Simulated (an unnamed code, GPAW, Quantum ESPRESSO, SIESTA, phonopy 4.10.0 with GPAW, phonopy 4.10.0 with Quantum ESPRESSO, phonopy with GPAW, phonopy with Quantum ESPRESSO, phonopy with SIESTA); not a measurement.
# Nb (Im-3m): bases and programs for finite displacements

Aim: the phonons of Nb (Im-3m) from the forces of several programs and bases.

Main program and level: Quantum ESPRESSO 7.5; DFT LDA, plane waves, GBRV ultrasoft pseudopotentials (first level).

### Step 1. The structure

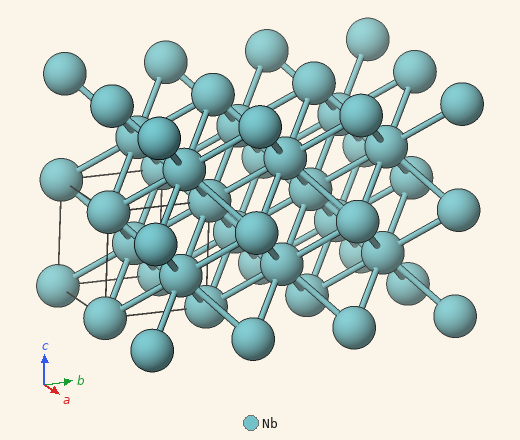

Start, viewed slightly off an axis; niobium teal. 2×3×2 cells are drawn. This picture shows the conventional cell, with its axes. Some periodic images of atoms are drawn too.

### Step 2. A first look

A cheap run with smearing and empty bands tells whether the crystal has a gap, which sets the smearing width and the k meshes later on.

This step: DFT LDA, scalar-relativistic, plane waves, PAW; PAW set soft_1 (unnamed code).

input.yaml reads:

```yaml
crystal:
  lattice:
    - [-1.650605, 1.650605, 1.650605]
    - [1.650605, -1.650605, 1.650605]
    - [1.650605, 1.650605, -1.650605]
  atoms:
    - { symbol: Nb, position: [0.0, 0.0, 0.0] }
kpoints:
  mp_grid: { grid: [8, 8, 8] }
hamiltonian:
  xc: lda
  pseudopotentials: { kind: paw, paw: { folder: soft_1 }, xc_functional: pbe }
scf:
  occupations: { method: gaussian, width: 0.1 }
output:
  forces: true
  stress: true
  eigenvalues: true
```

Run with:

```console
dft run input.yaml --threads 4 --pin off --max-ram 9216MiB --backend cpu --events-out ev --progress --plain --runs-dir out
```

Numbers of over 12 decimals in the logs are rounded to 6 here.

The log of the run:

```text
Engine: dft, x86_64-unknown-linux-gnu
Pseudopotentials: kind: paw
Pseudopotential: Nb, paw, valence charge 13, recommended cutoff 420 eV (normal), soft_1/Nb.paw
Functional definition: SPW92
  exchange = slater_x
  correlation = pw_c
Crystal: 1 atoms, lattice volume = 17.988 Å³
Basis set: ecut = 420 eV, 369 PW (Γ)
Bands: 11, of which v1, the nominal top of the filled ones, is band 7 counted from 1 (6 counted from 0)
Symmetry: 48 space group operations
Space group: Im-3m (ITA 229), of the structure as read, at distance tolerance 2.6e-5 Å
k-points: 29 of 512
Non-local potential: Nb, projectors of the file, l = 0: 3, l = 1: 2, l = 2: 2, l = 3: 1
PAW form: soft (Blöchl's): semilocal exchange-correlation on the pseudo side does not see the compensation charge
PAW frozen core: Nb, regenerated for the run's functional, and the local potential with it (the file was generated under x = pbe(κ = 0.804, μ = 0.219515), c = pbe(β = 0.066725))
[...]
E_aug_tail   = 0.000040  (compensation charges beyond the density's cutoff)
  E_ewald      = -1341.359756
  E_core_change = 0.425694  (= ΣΔE_core)
  E_smearing   = -0.006929  (= −TS)
  E_closure    = -0.000000  (closes the sum)
  Σ components = -4442.626915   (vs F -4442.626915, Δ=0.00e0)
--- Forces (eV/Å), atoms counted from 1 ---
  atom   1  Nb    -0.00000000    -0.00000000     0.00000000
  max |Σ_I F_I| component: 8.22e-32 eV/Å
--- Stress (GPa, compression-positive) ---
       -8.030004       0.000000       0.000000
       -0.000000      -8.030004      -0.000000
        0.000000      -0.000000      -8.030004
  P = ⅓ Tr σ = -8.0300 GPa (-80.300 kbar)
--- Band table (eV; the first three rows and the last of 29) ---
  k-point 0: bands = [... 3 lower, -12.0441, 11.6205, 17.8666, 17.8666, 17.8666, 20.7758, 20.7758, 31.7187]
  k-point 1: bands = [... 3 lower, -12.0459, 12.2406, 17.4983, 17.7433, 18.4810, 20.3248, 20.7878, 32.1583]
  k-point 2: bands = [... 3 lower, -12.0505, 13.5558, 16.7327, 17.4265, 20.1993, 20.2628, 20.9299, 31.8828]
  k-point 28: bands = [... 3 lower, -12.9851, 13.7956, 13.7956, 23.1480, 23.1480, 23.1480, 26.6054, 26.6054]
[key lines of the parts left out:]
SCF converged after 6 iterations
Free energy (F): -4442.626915 eV
Fermi energy:    17.402218 eV
```

Wall time 0.3 s (4 threads of AMD EPYC 9R14 (Zen 4), shared host); peak memory 0.31 GiB.

Numbers from this step:

* pressure: -8.030 GPa
* volume per atom: 17.99 Å³
* gap on the k-mesh: 0 eV

No gap opens on this mesh, so smearing is kept; the start stands at -8.0 GPa.

### Step 3. Relaxing the cell, Quantum ESPRESSO LDA

A level has its own equilibrium cell, which is sought here; levels that aren't relaxed below take the first one's cell. Plane waves with GBRV ultrasoft potentials: the basis doesn't move with the atoms and converges with the cutoff.

This step: DFT LDA, plane waves, GBRV ultrasoft pseudopotentials (Quantum ESPRESSO 7.5).

relax.py reads:

```python
import os
import numpy as np
from ase.io import read, write
from ase.calculators.espresso import Espresso, EspressoProfile
from ase.constraints import FixSymmetry
from ase.optimize import BFGS
from ase.filters import FrechetCellFilter

def calculator(label):
    return Espresso(profile=EspressoProfile(command='mpirun -n 4 pw.x -nk 4', pseudo_dir=os.path.abspath('pseudo')), directory=label,
                    pseudopotentials={'Nb': 'Nb.upf'}, kpts=(18, 18, 18),
                    input_data=dict(ecutwfc=54.0, ecutrho=324.0, occupations='smearing', smearing='fd', degauss=0.00735, conv_thr=1e-10,
                                    mixing_beta=0.7, electron_maxstep=200, tprnfor=True, tstress=True))

atoms = read('POSCAR')
atoms.set_constraint(FixSymmetry(atoms, symprec=1e-3))
atoms.calc = calculator('relax')
opt = BFGS(FrechetCellFilter(atoms), trajectory='relax.traj')
if not opt.run(fmax=0.002, steps=80):
    raise RuntimeError('relaxation not converged')
print('cell', atoms.cell.cellpar().round(4), 'volume per atom', round(atoms.get_volume() / len(atoms), 4))
```

POSCAR reads:

```
Nb
 1.0000000000000000
    -1.6506050000000001    1.6506050000000001    1.6506050000000001
     1.6506050000000001   -1.6506050000000001    1.6506050000000001
     1.6506050000000001    1.6506050000000001   -1.6506050000000001
 Nb 
   1
Direct
 -0.0000000000000000  0.0000000000000000  0.0000000000000000
```

Run with:

```console
python relax.py
```

The log of the run:

```text
[clock times left out]
Step          Energy          fmax
BFGS:    0    -1606.741595        0.947857
BFGS:    1    -1606.763865        0.161900
BFGS:    2    -1606.764404        0.006196
BFGS:    3    -1606.764410        0.000094
cell [  2.8129   2.8129   2.8129 109.4712 109.4712 109.4712] volume per atom 17.1335
```

Step by step:

```csv
step,energy less that of the first step (eV),volume (Å³)
1,0.0000,17.99
2,-0.0223,17.27
3,-0.0228,17.13
4,-0.0228,17.13
```

```csv
"conventional cell, symmetrised",before,after,change
a (Å),3.301,3.248,-1.6 %
b (Å),3.301,3.248,-1.6 %
c (Å),3.301,3.248,-1.6 %
volume (Å³/atom),17.99,17.13,-4.8 %
```

Final coordinates:

```
CELL_PARAMETERS angstrom
-1.62404 1.62404 1.62404
1.62404 -1.62404 1.62404
1.62404 1.62404 -1.62404
ATOMIC_POSITIONS crystal
Nb 0.00000 0.00000 0.00000
```

Numbers from this step:

| Property | Result |
| --- | --- |
| volume per atom | 17.13 Å³ |

The cutoff is raised for this step, since the stress converges more slowly than the forces and a low one would shrink the cell.

### Step 4. Forces on displaced supercells, Quantum ESPRESSO LDA (own cell)

Moving one atom of a 2×2×2 supercell by 0.02 Å and reading all forces gives a row of force constants; symmetry keeps the number of cells small.

forces.py reads:

```python
import os
import numpy as np
from ase.io import read, write
from ase.calculators.espresso import Espresso, EspressoProfile
from glob import glob

def calculator(label):
    return Espresso(profile=EspressoProfile(command='mpirun -n 4 pw.x -nk 4', pseudo_dir=os.path.abspath('pseudo')), directory=label,
                    pseudopotentials={'Nb': 'Nb.upf'}, kpts=(8, 8, 8),
                    input_data=dict(ecutwfc=40.0, ecutrho=240.0, occupations='smearing', smearing='fd', degauss=0.00735, conv_thr=1e-10,
                                    mixing_beta=0.7, electron_maxstep=200, tprnfor=True, tstress=False))

forces = []
for name in sorted(glob('POSCAR-*')):
    atoms = read(name, format='vasp')
    atoms.calc = calculator(name.replace('POSCAR', 'disp'))
    forces.append(atoms.get_forces())
    print(name, 'energy', round(atoms.get_potential_energy(), 6), 'eV  largest force', round(float(abs(forces[-1]).max()), 5), 'eV/A', flush=True)
np.save('forces.npy', np.array(forces))
```

POSCAR reads:

```
Nb
 1.0000000000000000
    -1.6240362999999987    1.6240363000000000    1.6240363000000004
     1.6240363000000007   -1.6240362999999991    1.6240363000000015
     1.6240363000000007    1.6240363000000011   -1.6240362999999991
 Nb 
   1
Direct
  0.0000000000000000 -0.0000000000000000  0.0000000000000000
```

displace.py reads:

```python
import phonopy
from phonopy.interface.calculator import read_crystal_structure, write_supercells_with_displacements

cell, info = read_crystal_structure('POSCAR', interface_mode='vasp')
ph = phonopy.Phonopy(cell, supercell_matrix=[2, 2, 2], primitive_matrix='P')
ph.generate_displacements(distance=0.02)
write_supercells_with_displacements('vasp', ph.supercell, ph.supercells_with_displacements)
ph.save('phonopy_disp.yaml')
print(len(ph.supercells_with_displacements), 'displaced supercells of', len(ph.supercell), 'atoms')
```

Run with:

```console
python displace.py
python forces.py
```

The log of the run:

```text
POSCAR-001 energy -12854.046074 eV  largest force 0.11532 eV/A
```

The largest force component is 0.12 eV/Å. The forces are taken at 40 Ry, well under the cutoff of the relaxation, so they carry a larger basis error.

### Step 5. Force constants by phonopy, Quantum ESPRESSO LDA (own cell)

Forces over shifts give the constants, symmetry fills in the rest, and the drift of the forces is removed so that the acoustic modes vanish at Γ. Only wavevectors that fit the supercell are exact.

phonons.py reads:

```python
import numpy as np
import phonopy

ph = phonopy.load('phonopy_disp.yaml', produce_fc=False, is_nac=False)
f = np.load('forces.npy')
ph.forces = f - f.mean(axis=1, keepdims=True)
ph.produce_force_constants()
ph.symmetrize_force_constants()
ph.run_mesh([2, 2, 2], is_gamma_center=True)
for q, w, x in zip(ph.mesh.qpoints, ph.mesh.weights, ph.mesh.frequencies):
    print('q', np.round(q, 4), 'weight', w, 'THz', np.round(x, 3))
ph.run_mesh([15, 15, 15], is_gamma_center=True)
ph.run_thermal_properties(temperatures=[100, 300], cutoff_frequency=0.05)
for t, F, S, C in zip(*ph.thermal_properties.thermal_properties):
    print(f'T {t:.0f} K  F {F:.3f} kJ/mol  S {S:.3f} J/K/mol  Cv {C:.3f} J/K/mol')
```

Run with:

```console
python phonons.py
```

The log of the run:

```text
q [0. 0. 0.] weight 1 THz [-0.  0.  0.]
q [-0.5  0.   0. ] weight 6 THz [4.483 5.16  5.919]
q [-0.5 -0.5  0.5] weight 1 THz [6.831 6.831 6.831]
T 100 K  F 2.730 kJ/mol  S 8.999 J/K/mol  Cv 15.654 J/K/mol
T 300 K  F -1.611 kJ/mol  S 31.686 J/K/mol  Cv 23.589 J/K/mol
```

Worked out from the results:

| Item | Value |
| --- | --- |
| share of modes beyond 3i cm⁻¹ on the dense interpolated mesh | 0 |
| lowest frequency on the path | 0 cm⁻¹ |
| lowest mode on the q mesh (acoustic ones at the zone centre apart) | 149.5 cm⁻¹ |

Frequencies (cm⁻¹) at each irreducible wavevector; negative means imaginary. Frequencies by wavevector:

```csv
q (fractions),star,mode 1,mode 2,mode 3
0 0 0,1,0,0,0
-0.5 0 0,6,149.5,172.1,197.4
-0.5 -0.5 0.5,1,227.9,227.9,227.9
```

Phonopy, no LO-TO term. The phonon branches at the labelled points (cm⁻¹):

```csv
point,branch 1,branch 2,branch 3
Γ,0,0,0
H,228,228,228
N,150,172,197
Γ,0,0,0
P,180,180,180
H,228,228,228
jump to P,180,180,180
N,150,172,197
```

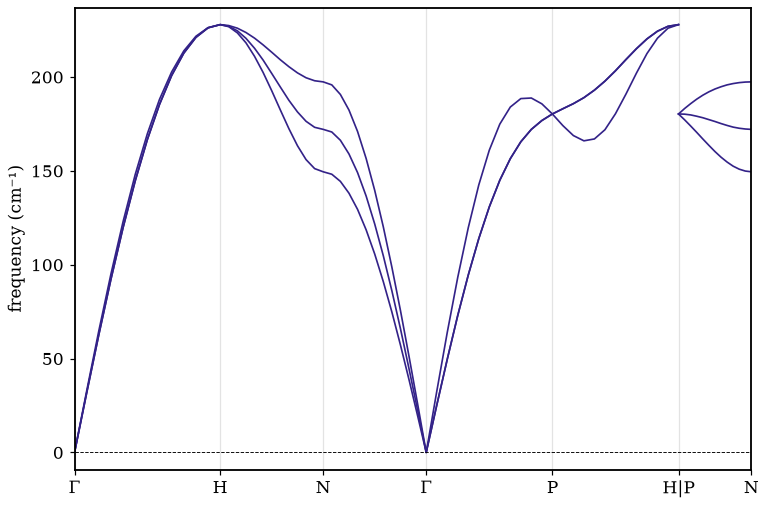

Phonon branches along the path.

The lowest mode on the 2×2×2 mesh, acoustic ones at Γ apart, lies at 150 cm⁻¹.

### Step 6. Relaxing the cell, GPAW LDA

A level has its own equilibrium cell, which is sought here; levels that aren't relaxed below take the first one's cell. Plane waves don't move with the atoms and converge with the cutoff; the PAW setups add fixed atomic parts.

This step: DFT LDA, scalar-relativistic, plane waves, GPAW PAW setups (GPAW 26.7.0).

relax.py reads:

```python
import os
import numpy as np
from ase.io import read, write
from gpaw import GPAW, PW, FermiDirac
from ase.constraints import FixSymmetry
from ase.optimize import BFGS
from ase.filters import FrechetCellFilter

def calculator(label):
    return GPAW(mode=PW(650), xc='LDA', kpts={'size': (18, 18, 18), 'gamma': True}, occupations=FermiDirac(0.1),
                convergence={'forces': 1e-4, 'density': 1e-7}, maxiter=200, txt=label + '.txt')

atoms = read('POSCAR')
atoms.set_constraint(FixSymmetry(atoms, symprec=1e-3))
atoms.calc = calculator('relax')
opt = BFGS(FrechetCellFilter(atoms), trajectory='relax.traj')
if not opt.run(fmax=0.002, steps=80):
    raise RuntimeError('relaxation not converged')
print('cell', atoms.cell.cellpar().round(4), 'volume per atom', round(atoms.get_volume() / len(atoms), 4))
```

POSCAR is that of step 4.

Run with:

```console
mpirun -n 4 gpaw python relax.py
```

The log of the run:

```text
[clock times left out]
Step          Energy          fmax
BFGS:    0      -11.478050        0.103139
BFGS:    1      -11.478293        0.015147
BFGS:    2      -11.478294        0.000049
cell [  2.8081   2.8081   2.8081 109.4712 109.4712 109.4712] volume per atom 17.045
cell [  2.8081   2.8081   2.8081 109.4712 109.4712 109.4712] volume per atom 17.045
cell [  2.8081   2.8081   2.8081 109.4712 109.4712 109.4712] volume per atom 17.045
cell [  2.8081   2.8081   2.8081 109.4712 109.4712 109.4712] volume per atom 17.045
```

The steps of the relaxation:

```csv
step,energy less that of the first step (eV),volume (Å³)
1,0.0000,17.13
2,-0.0002,17.06
3,-0.0002,17.05
```

```csv
"conventional cell, symmetrised",before,after,change
a (Å),3.248,3.242,-0.2 %
b (Å),3.248,3.242,-0.2 %
c (Å),3.248,3.242,-0.2 %
volume (Å³/atom),17.13,17.05,-0.5 %
```

Final coordinates:

```
Nb
1.0
    -1.62123    1.62123    1.62123
     1.62123   -1.62123    1.62123
     1.62123    1.62123   -1.62123
Nb
1
Cartesian
  0.0000 0.0000 0.0000
```

Numbers from this step:

| Quantity | Value |
| --- | --- |
| volume per atom | 17.05 Å³ |

Its volume is 0.5 % below that of the first level. The cutoff is raised for this step, since the stress converges more slowly than the forces and a low one would shrink the cell.

### Step 7. Forces on displaced supercells, GPAW LDA (own cell)

forces.py reads:

```python
import os
import numpy as np
from ase.io import read, write
from gpaw import GPAW, PW, FermiDirac
from glob import glob
from ase.parallel import parprint, world

def calculator(label):
    return GPAW(mode=PW(600), xc='LDA', kpts={'size': (8, 8, 8), 'gamma': True}, occupations=FermiDirac(0.1),
                convergence={'forces': 1e-4, 'density': 1e-7}, maxiter=200, txt=label + '.txt')

forces = []
for name in sorted(glob('POSCAR-*')):
    atoms = read(name, format='vasp')
    atoms.calc = calculator(name.replace('POSCAR', 'disp'))
    forces.append(atoms.get_forces())
    parprint(name, 'energy', round(atoms.get_potential_energy(), 6), 'eV  largest force', round(float(abs(forces[-1]).max()), 5), 'eV/A', flush=True)
if world.rank == 0:
    np.save('forces.npy', np.array(forces))
```

POSCAR reads:

```
Nb
 1.0000000000000000
    -1.6212339000000007    1.6212338999999996    1.6212338999999993
     1.6212338999999991   -1.6212339000000007    1.6212338999999987
     1.6212338999999991    1.6212338999999991   -1.6212339000000002
 Nb 
   1
Direct
 -0.0000000000000000  0.0000000000000000  0.0000000000000000
```

displace.py is that of step 4.

Run with:

```console
python displace.py
mpirun -n 4 gpaw python forces.py
```

The log of the run:

```text
POSCAR-001 energy -91.654158 eV  largest force 0.11359 eV/A
```

Numbers from this step:

- net force left over, by displaced cell: 0 eV/Å

The largest force component is 0.11 eV/Å.

### Step 8. Force constants by phonopy, GPAW LDA (own cell)

phonons.py is that of step 5.

Run with:

```console
python phonons.py
```

The log of the run:

```text
q [0. 0. 0.] weight 1 THz [-0.  0.  0.]
q [-0.5  0.   0. ] weight 6 THz [4.482 5.135 5.839]
q [-0.5 -0.5  0.5] weight 1 THz [6.776 6.776 6.776]
T 100 K  F 2.704 kJ/mol  S 9.104 J/K/mol  Cv 15.752 J/K/mol
T 300 K  F -1.666 kJ/mol  S 31.850 J/K/mol  Cv 23.609 J/K/mol
```

Frequencies (cm⁻¹) at each irreducible wavevector; negative means imaginary. Frequencies by wavevector:

```csv
q (fractions),star,mode 1,mode 2,mode 3
0 0 0,1,0,0,0
-0.5 0 0,6,149.5,171.3,194.8
-0.5 -0.5 0.5,1,226,226,226
```

Phonopy, no LO-TO term. Phonon branches along the path, in cm⁻¹:

```csv
point,branch 1,branch 2,branch 3
Γ,0,0,0
H,226,226,226
N,150,171,195
Γ,0,0,0
P,179,179,179
H,226,226,226
jump to P,179,179,179
N,150,171,195
```

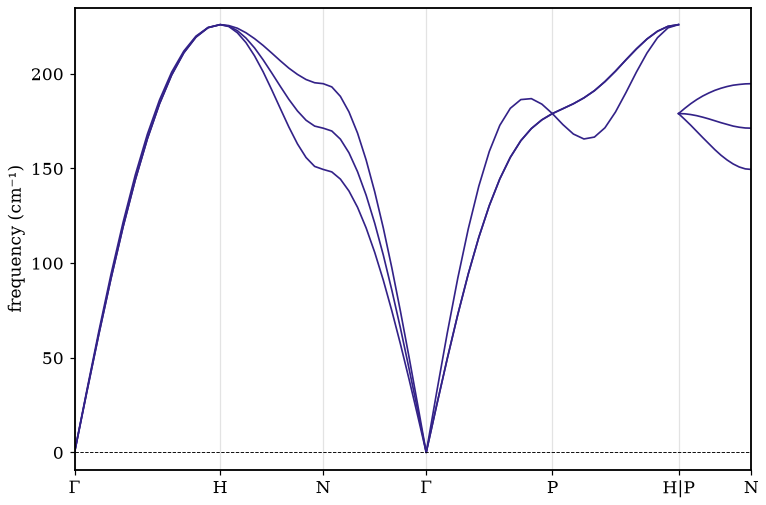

Phonon branches along the path.

The highest mode goes from 227.9 cm⁻¹ in the first level to 226.0 cm⁻¹, in a cell 0.5 % smaller.

### Step 9. The two compared: Quantum ESPRESSO LDA GBRV ultrasoft 40 (own cell) and GPAW LDA 600 (own cell)

Modes are matched by rank at each shared wavevector, so modes of unlike symmetry can be paired where their order differs.

Numbers from this step:

* root-mean-square difference: 1.72 cm⁻¹
* largest difference: 2.67 cm⁻¹
* root-mean-square difference on the path: 1.4 cm⁻¹
* largest difference on the path: 2.7 cm⁻¹

Mode numbers are those of the first run; the acoustic modes at Γ are left out. Frequencies side by side, by row:

```csv
q (reciprocal lattice),mode,Quantum ESPRESSO LDA GBRV ultrasoft 40 (own cell) (cm⁻¹),GPAW LDA 600 (own cell) (cm⁻¹)
-0.5 0 0,1,149.5,149.5
-0.5 0 0,2,172.1,171.3
-0.5 0 0,3,197.4,194.8
-0.5 -0.5 0.5,1,227.9,226
-0.5 -0.5 0.5,2,227.9,226
-0.5 -0.5 0.5,3,227.9,226
```

Lines: Quantum ESPRESSO LDA GBRV ultrasoft 40 (own cell). The phonon branches at the labelled points (cm⁻¹):

```csv
point,branch 1,branch 2,branch 3
Γ,0,0,0
H,228,228,228
N,150,172,197
Γ,0,0,0
P,180,180,180
H,228,228,228
P,180,180,180
N,150,172,197
```

The same for GPAW LDA 600 (own cell):

```csv
point,branch 1,branch 2,branch 3
Γ,0,0,0
H,226,226,226
N,150,171,195
Γ,0,0,0
P,179,179,179
H,226,226,226
P,179,179,179
N,150,171,195
```

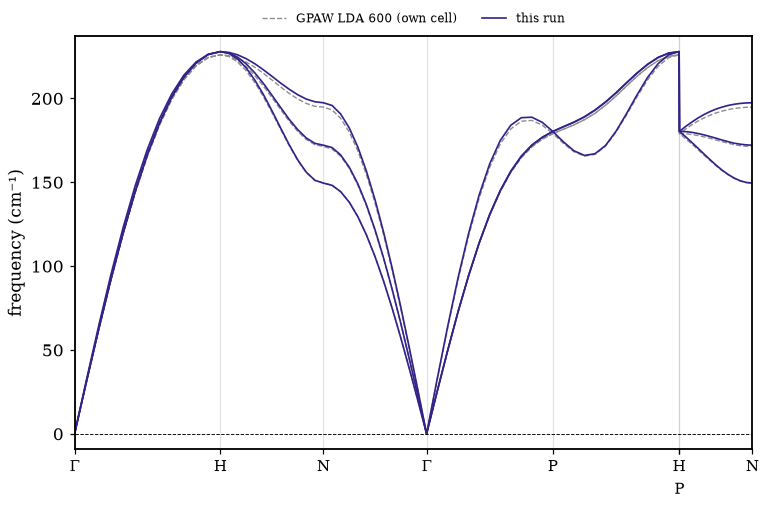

Phonon branches along the path; dashed: GPAW LDA 600 (own cell).

Differences on the mesh leave out the acoustic modes at Γ and count each listed wavevector once.

The largest difference on the solved modes is 2.7 cm⁻¹, 1.2 % of the first level's highest frequency.

### Step 10. Relaxing the cell, SIESTA LDA DZP

A level has its own equilibrium cell, which is sought here; levels that aren't relaxed below take the first one's cell. Strictly confined atomic orbitals (DZP) keep the basis small; forces then carry an error of the basis and a ripple from the real-space grid.

This step: DFT LDA, numerical atomic orbitals (DZP), PseudoDojo norm-conserving pseudopotentials converted to PSML (SIESTA 5.4.2).

relax.py reads:

```python
import os
import numpy as np
from ase.io import read, write
from ase.units import Rydberg
from ase.calculators.siesta import Siesta
from ase.calculators.siesta.parameters import Species
from ase.constraints import FixSymmetry
from ase.optimize import BFGS
from ase.filters import FrechetCellFilter

def calculator(label):
    return Siesta(label='siesta', directory=label, command='mpirun -n 4 siesta < PREFIX.fdf > PREFIX.out', xc='PW92', basis_set='DZP',
                  energy_shift=0.005 * Rydberg, mesh_cutoff=800 * Rydberg, spin='non-polarized', pseudo_path=os.path.abspath('pseudo'), symlink_pseudos=True,
                  species=[Species(symbol=e, basis_set='DZP', pseudopotential=e + '.psml') for e in ['Nb']],
                  fdf_arguments={'kgrid.MonkhorstPack': ['18 0 0 0.0', '0 18 0 0.0', '0 0 18 0.0'], 'SCF.DM.Tolerance': 1e-6, 'MaxSCFIterations': 200, 'SCF.MustConverge': True,
                                 'ElectronicTemperature': '0.1 eV', 'SCF.Mixer.Weight': 0.2, 'SCF.Mixer.History': 8, 'Diag.ParallelOverK': True,
                                 'Grid.CellSampling': ['0.5 0.5 0.0', '0.5 0.0 0.5', '0.0 0.5 0.5']})

atoms = read('POSCAR')
atoms.set_constraint(FixSymmetry(atoms, symprec=1e-3))
atoms.calc = calculator('relax')
opt = BFGS(FrechetCellFilter(atoms), trajectory='relax.traj')
if not opt.run(fmax=0.002, steps=80):
    raise RuntimeError('relaxation not converged')
print('cell', atoms.cell.cellpar().round(4), 'volume per atom', round(atoms.get_volume() / len(atoms), 4))
```

POSCAR reads:

```
Nb
 1.0000000000000000
    -1.6240362999999987    1.6240363000000000    1.6240363000000004
     1.6240363000000007   -1.6240362999999991    1.6240363000000015
     1.6240363000000007    1.6240363000000011   -1.6240362999999991
 Nb 
   1
Direct
  0.0000000000000000 -0.0000000000000000  0.0000000000000000
```

Run with:

```console
python relax.py
```

The log of the run:

```text
[clock times left out]
Step          Energy          fmax
BFGS:    0    -1696.109087        0.090482
BFGS:    1    -1696.109273        0.006918
BFGS:    2    -1696.109274        0.000395
cell [  2.8169   2.8169   2.8169 109.4712 109.4712 109.4712] volume per atom 17.2056
```

The steps of the relaxation:

```csv
step,energy less that of the first step (eV),volume (Å³)
1,0.0000,17.13
2,-0.0002,17.20
3,-0.0002,17.21
```

```csv
"conventional cell, symmetrised",before,after,change
a (Å),3.248,3.253,+0.1 %
b (Å),3.248,3.253,+0.1 %
c (Å),3.248,3.253,+0.1 %
volume (Å³/atom),17.13,17.21,+0.4 %
```

Final coordinates:

```
Nb
1.0
    -1.62631    1.62631    1.62631
     1.62631   -1.62631    1.62631
     1.62631    1.62631   -1.62631
Nb
1
Direct
  0.00000 0.00000 0.00000
```

Worked out from the results:

* volume per atom: 17.21 Å³

Its volume is 0.4 % above that of the first level.

[end of part 1 of 2]

[Host names and launcher messages were left out of these logs when they were recorded.]

[Logs are printed without paths, hosts, clocks, repeated set-up lines and the standing remarks that a program may print on its own settings, such as how far it seeks lower states.]

[Hosts, paths, dates, database ids (printed as entryN), source tags and the programs' standing remarks are cut or masked in the printed files.]
